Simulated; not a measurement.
# Cu12C: single-point calculation (part 1 of 3)

System: Cu12C (slab, 13 atoms in the cell).
Method: DFT, PBE, plane waves, PAW, PAW set soft_1, Ueff = 8 eV on Cu d, no spin polarisation.

The structure derives from an entry of the Crystallography Open Database. Figures and captions count atoms from 1; the log counts them from 0 in places.

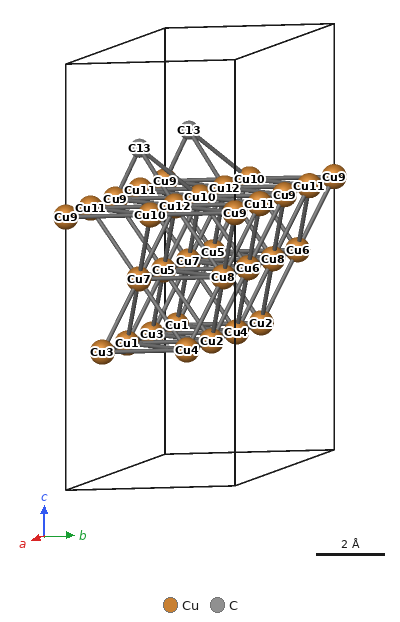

The structure as given in the input (ball-and-stick view of the 2 × 1 repeat of the cell, with the vacuum cut short, seen slightly off an axis; atoms are numbered from 1 in the order of the input). Near neighbours in the crystal (not all of them lie inside the picture): Cu has 9 Cu at 2.54 to 2.57 Å; Cu has 12 Cu at 2.54 to 2.57 Å; Cu has 1 C at 1.70 to 2.49 Å and 9 Cu at 2.54 to 2.57 Å; C has 3 Cu at 1.70 to 2.49 Å.

**Results in brief**

```csv
quantity,value
outcome,converged
electrons treated,232
free energy,−79743.7233 eV
Fermi energy,1.919 eV
gap on the k-point mesh,none (metallic)
largest force (length of the vector),1.628 eV/Å
hardware,"4 threads of Intel Xeon @ 2.50GHz (Skylake/Cascade Lake), 32 GiB of memory available, shared host"
wall time,12 s (CPU time 44 s)
peak memory,1.2 GiB
```

**Notes**

Settings chosen away from the usual ones: kpoints.mp_grid.grid set to [2, 2, 1] (from [6, 6, 1]); hamiltonian.hubbard set to {"sites": [{"species": "Cu", "l": "d", "u_eff": 8.0}], "double_counting": "amf"}; basis.ecutwfc removed. These settings are looser than, or depart from, a standard set-up, so the numbers are not reference values for this system. The program warns: the density in the vacuum is higher than it should be, so vacuum levels may be off.

**The input**
```yaml
crystal:
  lattice:
    - [5.1319544695, 0.0, 0.0]
    - [-2.5659772347, 4.4444029416, 0.0]
    - [0.0, 0.0, 19.6215702048]
  atoms:
    - { symbol: Cu, position: [0.3333333333, 0.1666666667, 0.2038572835] }
    - { symbol: Cu, position: [0.3333333334, 0.6666666667, 0.2038572835] }
    - { symbol: Cu, position: [0.8333333334, 0.1666666667, 0.2038572835] }
    - { symbol: Cu, position: [0.8333333333, 0.6666666667, 0.2038572835] }
    - { symbol: Cu, position: [0.1666666667, 0.3333333333, 0.3088788019] }
    - { symbol: Cu, position: [0.1666666667, 0.8333333333, 0.3088788019] }
    - { symbol: Cu, position: [0.6666666667, 0.3333333333, 0.3088788019] }
    - { symbol: Cu, position: [0.6666666667, 0.8333333333, 0.3088788019] }
    - { symbol: Cu, position: [0.0, 0.0, 0.4139103099] }
    - { symbol: Cu, position: [0.0, 0.5, 0.4139103099] }
    - { symbol: Cu, position: [0.5, 0.0, 0.4139103099] }
    - { symbol: Cu, position: [0.5, 0.5, 0.4139103099] }
    - { symbol: C, position: [0.0833333334, 0.1666666667, 0.4919833534] }
kpoints:
  mp_grid: { grid: [2, 2, 1] }
hamiltonian:
  xc: pbe
  pseudopotentials: { kind: paw, paw: { folder: soft_1 } }
  hubbard: { sites: [{ species: Cu, l: d, u_eff: 8.0 }], double_counting: amf }
scf:
  occupations: { method: gaussian, width: 0.1 }
output:
  forces: true
  eigenvalues: true
efield:
  axis: 3
  dipole_correction: true
  ramp_width: 0.04
```

Launched with:
```bash
dft run input.yaml --threads 4 --pin off --max-ram 12288MiB --backend cpu --events-out ev --progress --plain --runs-dir out
```

**What the program printed**
```
Cu: projections on atomic orbitals take those of the free atom [Ne] 3s2 3p6 3d10 4s1, of charge +0.00 (hamiltonian.pseudopotentials.projection_atoms); the dataset's partial waves leave at most 2.0e-6 of an orbital's norm unspanned inside its sphere
C: projections on atomic orbitals take those of the free atom [He] 2s2 2p2, of charge +0.00 (hamiltonian.pseudopotentials.projection_atoms); the dataset's partial waves leave at most 3.5e-9 of an orbital's norm unspanned inside its sphere
Engine: dft, x86_64-unknown-linux-gnu
Pseudopotentials: kind: paw
Pseudopotential: Cu, paw, valence charge 19, recommended cutoff 420 eV (normal), [file]
Pseudopotential: C, paw, valence charge 4, recommended cutoff 420 eV (normal), [file]
Functional definition: PBE
  parameter kappa = 0.804
  parameter beta = 0.06672455060314922
  exchange = pbe_x(kappa = kappa, mu = beta*pi^2/3)
  correlation = pbe_c(beta = beta)
Crystal: 13 atoms, lattice volume = 447.538 Å³
Basis set: ecut = 420 eV, 8735 PW (Γ), exchange–correlation on 72×72×270 points (8 copies of the dense FFT grid, shifted against one another)
Bands: 140, of which v1, the nominal top of the filled ones, is band 116 counted from 1 (115 counted from 0)
Symmetry: 2 space group operations
Space group: Cm (ITA 8), of the structure as read, at distance tolerance 7.6e-5 Å
k-points: 3 of 4
Non-local potential: Cu, projectors of the file, l = 0: 3, l = 1: 2, l = 2: 3, l = 3: 1
Non-local potential: C, projectors of the file, l = 0: 2, l = 1: 2, l = 2: 1
PAW form: soft (Blöchl's): semilocal exchange-correlation on the pseudo side does not see the compensation charge
PAW one-centre angular grid: Cu, 590 points (default); XC on 64 Gauss nodes
PAW one-centre angular grid: C, 110 points (default); XC on 64 Gauss nodes
Initial density: superposition of atomic densities (neutral atoms: chi_scale 0, normalization atom)
Initial wavefunctions: pseudopotential atomic-orbital guess
Functional: x = pbe(κ = 0.804, μ = 0.2195149727645171), c = pbe(β = 0.06672455060314922)
```
